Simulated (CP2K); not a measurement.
System: CoH, space group Fm-3m (No. 225).

Structure:
```
Co H
1.0
     2.60634    0.00000    0.00000
     1.30317    2.25716    0.00000
     1.30317    0.75239    2.12807
Co H
1 1
Direct
  0.00000 0.00000 0.00000
  0.50000 0.50000 0.50000
```

Method: DFT in Gaussian orbitals with a plane-wave density, collinear spins; energies at scaled volumes of the given cell, shape and fractions fixed, counted from the fit's minimum, third-order Birch-Murnaghan fit (CP2K 2026.2). Level: PBE, collinear spin.

- k mesh: 12×12×12
- occupations: Fermi–Dirac
- smearing width: 0.05 eV
- potentials: GTH PBE with UZH TZVP basis
- density cutoff: 11560 eV
- program settings: ngrids 4, basis sets Co TZVP-MOLOPT-PBE-GTH-q17, basis sets H TZVP-MOLOPT-PBE-GTH-q1, cutoff ry 850 Ry, rel cutoff ry 60 Ry

What does the calculation give for the energy and pressure against volume? The volume takes the values 5.8841, 6.0092, 6.1344, 6.2596, 6.3848, 6.5100, 6.6352 Å³/atom.

A third-order Birch–Murnaghan fit gives V0 = 6.38 Å³/atom, B0 = 203 GPa and B′ = 5.4. The energy is 29.03 meV/atom at volume 5.8841 Å³/atom and 5.91 meV/atom at 6.6352 Å³/atom; the lowest computed point is at volume 6.3848 Å³/atom (0.01 meV/atom). The pressure falls from 20.31 GPa at volume 5.8841 Å³/atom to −7.05 GPa at 6.6352 Å³/atom, and changes sign near 6.38 Å³/atom.

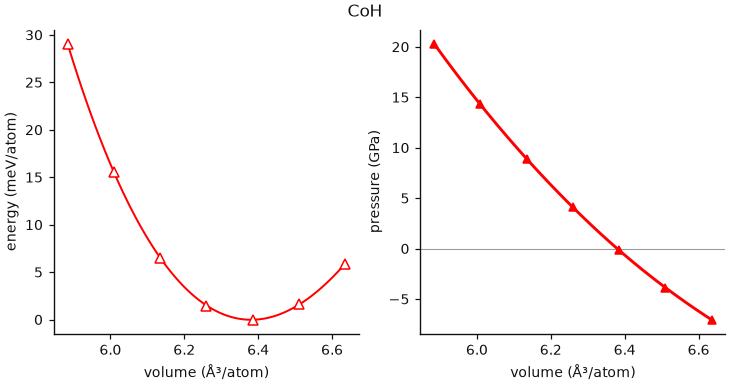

The PBE equation of state behind this (2 atoms in its input) needed 21 min of wall time on 2 threads of Arm Neoverse V2. The host was shared with other jobs.
